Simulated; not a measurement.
# (LiF)4 cube (Li4F4): a spread of methods and bases

Aim: run (LiF)4 cube (Li4F4) under a spread of inputs, and see what each costs and gives.

Program: an electronic-structure code, Gaussian basis. Level of theory: the settings change from run to run. These are calculated values, not measurements.

### 1 The relaxed structure

An earlier r2SCAN-D4/def2-SVP relaxation fixed the geometry.

8 atoms, charge 0, spin multiplicity 1.

Atoms are counted from 1 here; the program's logs count them from 0.

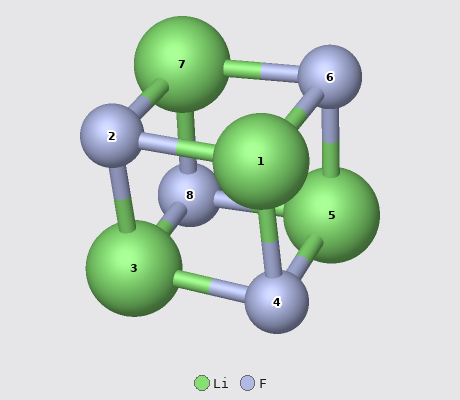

The structure; lithium green, fluorine light blue; atoms are numbered from 1 in the order of the file.

### 2 PBE0/cc-pVDZ

Set apart from the defaults: coordinates scaled by 0.92, relativity set to none, the search for lower states set to off.

in.yaml reads:

```yaml
crystal:
  periodic: [false, false, false]
  atoms:
    - {symbol: Li, position_ang: [0.816803, -0.628805, 0.904854]}
    - {symbol: F, position_ang: [-0.071447, 0.718718, 1.327740]}
    - {symbol: Li, position_ang: [-1.291926, -0.017695, 0.460471]}
    - {symbol: F, position_ang: [-0.452168, -1.431261, 0.177207]}
    - {symbol: Li, position_ang: [0.064910, -0.652329, -1.204885]}
    - {symbol: F, position_ang: [1.423544, 0.019509, -0.507633]}
    - {symbol: Li, position_ang: [0.410262, 1.299011, -0.160538]}
    - {symbol: F, position_ang: [-0.899977, 0.692861, -0.997226]}
basis:
  gaussian: {orbitals: cc-pVDZ}
hamiltonian: {xc: {name: PBE0}, pseudopotentials: {relativity: none}}
scf: {lower_state_search: off}
```

The run is started by

```
dft run in.yaml --threads 4 --pin off --events-out ev --progress --plain --max-ram 3916MiB
```

Output:

```text
Functional definition: PBE0
  name "PBE0"
  cite "Adamo & Barone, J. Chem. Phys. 110, 6158 (1999) doi:10.1063/1.478522"
  cite "Perdew, Burke & Ernzerhof, Phys. Rev. Lett. 77, 3865 (1996) doi:10.1103/PhysRevLett.77.3865"
  parent pbe
  parameter a = 0.25
  parameter kappa = 0.804
  parameter beta = 0.06672455060314922
  exchange = (1 - a)*pbe_x(kappa = kappa, mu = beta*pi^2/3) + a*exact_x
  correlation = pbe_c(beta = beta)
these checks for a lower state are left out or cut short: stability, starts, cluster_reference, orbital_swaps, neighbouring_geometries, increment
1044 factors; their error is unknown
mean field evaluation 1: about -11677.5779 eV, gradient 7.9e1 eV
mean field evaluation 2: about -11665.2979 eV, gradient 1.2e2 eV
mean field evaluation 4: about -11687.2979 eV, gradient 4.8e-1 eV
mean field evaluation 8: about -11687.2931 eV, gradient 3.5e-3 eV
mean field -11687.29305923 eV, -429.5000979950 hartree, gradient 2.3e-6 eV, S^2 0.000000; 0 other end points of the search recorded, 0 dependent functions left out
reference -11687.29312940 eV, -429.5001005736 hartree; 24, 24 occupied and 88, 88 virtual orbitals, 1044 factors
Total energy: -11687.29312940 eV, -429.5001005736 hartree
Checks for a lower state left out: stability, starts, cluster_reference, orbital_swaps, neighbouring_geometries, increment
```

Run time: 0.9 s. Hardware: 4 threads of Arm Neoverse V1, shared host.

### 3 PBE0-DH/def2-mTZVPP

Options: coordinates scaled by 1.25.

in.yaml reads:

```yaml
crystal:
  periodic: [false, false, false]
  atoms:
    - {symbol: Li, position_ang: [1.109786, -0.854354, 1.229422]}
    - {symbol: F, position_ang: [-0.097074, 0.976519, 1.803994]}
    - {symbol: Li, position_ang: [-1.755335, -0.024042, 0.625640]}
    - {symbol: F, position_ang: [-0.614359, -1.944648, 0.240770]}
    - {symbol: Li, position_ang: [0.088192, -0.886317, -1.637072]}
    - {symbol: F, position_ang: [1.934163, 0.026507, -0.689718]}
    - {symbol: Li, position_ang: [0.557421, 1.764960, -0.218122]}
    - {symbol: F, position_ang: [-1.222794, 0.941387, -1.354927]}
basis:
  gaussian: {orbitals: def2-mTZVPP}
hamiltonian: {xc: {name: PBE0-DH}}
scf: {omitted_lower_state_checks: [starts]}
output: {forces: true}
```

Same command.

Output, shortened:

```text
Functional definition: PBE0-DH
  name "PBE0-DH"
  cite "Brémond & Adamo, J. Chem. Phys. 135, 024106 (2011) doi:10.1063/1.3604569"
  cite "Perdew, Burke & Ernzerhof, Phys. Rev. Lett. 77, 3865 (1996) doi:10.1103/PhysRevLett.77.3865"
[...]
1432 factors; integrals over basis functions are off by at most 3.1e-4 eV
[...]
mean field -11683.97217746 eV, -429.3780578408 hartree, gradient 2.5e-6 eV, S^2 0.000000; 0 other end points of the search recorded, 0 dependent functions left out
4 core orbitals not correlated: weight in the atoms' cores, before any rotation towards them, 1.000 or more for the frozen orbitals, at most 0.000 for the correlated occupied ones
reference -11683.97222962 eV, -429.3780597577 hartree; 20, 20 occupied and 116, 116 virtual orbitals, 1432 factors
second order -33.94916273 eV of doubles, -0.00000000 eV of singles
[...]
Total energy: -11688.21587496 eV, -429.5340108475 hartree
Atom 0 at     1.109786    -0.854354     1.229422 Å, force    -0.940915     0.723891    -1.041761 eV/Å
Atom 1 at    -0.097074     0.976519     1.803994 Å, force     0.085621    -0.857471    -1.585629 eV/Å
Atom 2 at    -1.755335    -0.024042     0.625640 Å, force     1.487739     0.019854    -0.530214 eV/Å
Atom 3 at    -0.614359    -1.944648     0.240770 Å, force     0.539904     1.708775    -0.211762 eV/Å
Atom 4 at     0.088192    -0.886317    -1.637072 Å, force    -0.074614     0.751420     1.387391 eV/Å
Atom 5 at     1.934163     0.026507    -0.689718 Å, force    -1.699631    -0.023475     0.606201 eV/Å
Atom 6 at     0.557421     1.764960    -0.218122 Å, force    -0.472422    -1.495853     0.184891 eV/Å
Atom 7 at    -1.222794     0.941387    -1.354927 Å, force     1.074318    -0.827141     1.190883 eV/Å
Dipole moment:     0.000107     0.000412    -0.000219 e Å
Checks for a lower state left out: starts
```

Wall time 7.5 s (4 threads of Arm Neoverse V1, shared host).

Largest force 1.805 eV/Å, dipole 0.00 D.

### 4 revPBE0/aug-cc-pVDZ

This run has charge +1, multiplicity 2, atoms shaken by 0.15 Å, D3(BJ) with three-body dispersion, the search for lower states set to light.

in.yaml reads:

```yaml
crystal:
  periodic: [false, false, false]
  atoms:
    - {symbol: Li, position_ang: [0.972179, -0.771147, 0.833332]}
    - {symbol: F, position_ang: [0.015091, 0.785100, 1.446699]}
    - {symbol: Li, position_ang: [-1.558260, 0.194532, 0.641882]}
    - {symbol: F, position_ang: [-0.606742, -1.560132, 0.166362]}
    - {symbol: Li, position_ang: [-0.037377, -0.571640, -1.422608]}
    - {symbol: F, position_ang: [1.671364, 0.042679, -0.716292]}
    - {symbol: Li, position_ang: [0.287131, 1.537421, -0.117280]}
    - {symbol: F, position_ang: [-0.964200, 0.869859, -1.157264]}
basis:
  gaussian: {orbitals: aug-cc-pVDZ}
total_charge: 1
magnetization: {spin_polarized: true, initial_magnetization: 1}
hamiltonian: {xc: {name: revPBE0}, dispersion: d3bjatm}
scf: {lower_state_search: light}
output: {forces: true}
```

Launched as before.

Output, shortened:

```text
Functional definition: revPBE0
  name "revPBE0"
  cite "Zhang & Yang, Phys. Rev. Lett. 80, 890 (1998) doi:10.1103/PhysRevLett.80.890"
  cite "Adamo & Barone, J. Chem. Phys. 110, 6158 (1999) doi:10.1063/1.478522"
  cite "Perdew, Burke & Ernzerhof, Phys. Rev. Lett. 77, 3865 (1996) doi:10.1103/PhysRevLett.77.3865"
[...]
1424 factors; their error is unknown
[...]
mean field -11684.11791963 eV, -429.3834137669 hartree, gradient 7.0e-6 eV, S^2 0.756446; 6 other end points of the search recorded, 0 dependent functions left out
[...]
reference -11684.11798074 eV, -429.3834160128 hartree; 24, 23 occupied and 160, 161 virtual orbitals, 1424 factors
Total energy: -11684.54775764 eV, -429.3992100224 hartree
Atom 0 at     0.972179    -0.771147     0.833332 Å, force     0.380075    -0.249826     0.583044 eV/Å
Atom 1 at     0.015091     0.785100     1.446699 Å, force    -0.078957    -0.622430    -0.359630 eV/Å
Atom 2 at    -1.558260     0.194532     0.641882 Å, force    -0.318408    -0.229622    -0.103886 eV/Å
Atom 3 at    -0.606742    -1.560132     0.166362 Å, force     0.233356     0.899444    -0.082509 eV/Å
Atom 4 at    -0.037377    -0.571640    -1.422608 Å, force     0.154416    -0.686924    -0.764004 eV/Å
Atom 5 at     1.671364     0.042679    -0.716292 Å, force    -0.856872    -0.029370     0.345969 eV/Å
Atom 6 at     0.287131     1.537421    -0.117280 Å, force     0.696085     1.063891    -0.336189 eV/Å
Atom 7 at    -0.964200     0.869859    -1.157264 Å, force    -0.209695    -0.145162     0.717205 eV/Å
Dipole moment:    -0.150882    -0.009473     0.143647 e Å
```

It took 32 s on 4 threads of Arm Neoverse V1, shared host; peak memory 0.87 GiB.

Largest force 1.315 eV/Å, ⟨S²⟩ 0.756.

### 5 wB97M-V/cc-pVDZ

This run has multiplicity 3, atoms shaken by 0.08 Å, a grid of angular degree 23, the search for lower states set to light.

in.yaml reads:

```yaml
crystal:
  periodic: [false, false, false]
  atoms:
    - {symbol: Li, position_ang: [0.848466, -0.700041, 0.949752]}
    - {symbol: F, position_ang: [-0.153826, 0.773211, 1.371462]}
    - {symbol: Li, position_ang: [-1.326959, 0.043483, 0.407252]}
    - {symbol: F, position_ang: [-0.532463, -1.539486, 0.213208]}
    - {symbol: Li, position_ang: [0.025697, -0.626373, -1.315320]}
    - {symbol: F, position_ang: [1.522165, 0.052285, -0.651955]}
    - {symbol: Li, position_ang: [0.478910, 1.419238, -0.237356]}
    - {symbol: F, position_ang: [-0.926295, 0.754225, -1.162518]}
basis:
  gaussian: {orbitals: cc-pVDZ, final_grid: {core_spheres: 8, valence_spheres: 7, degree: 23}}
magnetization: {spin_polarized: true, initial_magnetization: 2}
hamiltonian: {xc: {name: wB97M-V}}
scf: {lower_state_search: light}
output: {forces: true}
```

The command is unchanged.

Output, shortened:

```text
Functional definition: wB97M-V
  name "wB97M-V"
  cite "Mardirossian & Head-Gordon, J. Chem. Phys. 144, 214110 (2016) doi:10.1063/1.4952647"
  cite "Becke, J. Chem. Phys. 107, 8554 (1997) doi:10.1063/1.475007"
  cite "Vydrov & Van Voorhis, J. Chem. Phys. 133, 244103 (2010) doi:10.1063/1.3521275"
  # Of w^i u^j: cxij and so on, Table III.
[...]
  gx(w, u) = 1 - cx + cx01*u + cx10*w
  gss(w, u) = css00 + css04*u^4 + css10*w + css20*w^2 + css43*w^4*u^3
  gos(w, u) = cos00 + cos10*w + (cos20 + cos21*u)*w^2 + (cos60 + cos61*u)*w^6
[...]
      + integral(e_c_pw_mod_opposite_spin*gos(b97_w_opposite, b97_u_opposite)) + vv10(b, c)
1028 factors; integrals over basis functions are off by at most 2.2e-4 eV
416 factors; integrals over basis functions are off by at most 1.8e-5 eV
[...]
mean field -11688.72389911 eV, -429.5526803908 hartree, gradient 7.8e-6 eV, S^2 2.005314; 6 other end points of the search recorded, 0 dependent functions left out
[...]
reference -11688.72393009 eV, -429.5526815293 hartree; 25, 23 occupied and 87, 89 virtual orbitals, 1028 factors
Total energy: -11688.72393009 eV, -429.5526815293 hartree
Atom 0 at     0.848466    -0.700041     0.949752 Å, force     1.472426    -0.441933     1.211175 eV/Å
Atom 1 at    -0.153826     0.773211     1.371462 Å, force     0.582786    -0.002285     0.169126 eV/Å
Atom 2 at    -1.326959     0.043483     0.407252 Å, force    -2.516194     0.030670     0.302065 eV/Å
Atom 3 at    -0.532463    -1.539486     0.213208 Å, force     0.145406     0.126042    -0.239996 eV/Å
Atom 4 at     0.025697    -0.626373    -1.315320 Å, force     0.157485    -1.679057    -1.849834 eV/Å
Atom 5 at     1.522165     0.052285    -0.651955 Å, force    -0.027266    -0.323931     0.268852 eV/Å
Atom 6 at     0.478910     1.419238    -0.237356 Å, force     0.344324     1.775988     0.110874 eV/Å
Atom 7 at    -0.926295     0.754225    -1.162518 Å, force    -0.158967     0.514507     0.027738 eV/Å
Dipole moment:    -0.317488     0.114393    -0.094769 e Å
```

It took 46 s on 4 threads of Arm Neoverse V1, shared host.

Largest force 2.534 eV/Å, dipole 1.68 D, ⟨S²⟩ 2.005.

### 6 The runs in one table

```
              level  charge  multiplicity  geometry  functions  energy (eV)   time
       PBE0/cc-pVDZ       0             1    scaled        112   -11687.293  0.9 s
PBE0-DH/def2-mTZVPP       0             1    scaled        140   -11688.216  7.5 s
revPBE0/aug-cc-pVDZ       1             2    shaken        184   -11684.548   32 s
    wB97M-V/cc-pVDZ       0             3    shaken        112   -11688.724   46 s
```

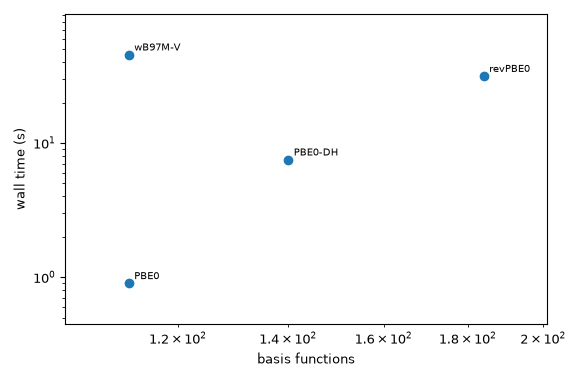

Wall time against the number of basis functions (shared host).

### 7 Summary of results

```
quantity                  value
    runs                      4
quickest    PBE0/cc-pVDZ, 0.9 s
 slowest  wB97M-V/cc-pVDZ, 46 s
```

What this shows: The runs differ in state or geometry as well as level, so their energies can't be set against each other. Run time spans a factor of 51, from PBE0/cc-pVDZ to wB97M-V/cc-pVDZ. The jobs differ in tasks and options as well as level.
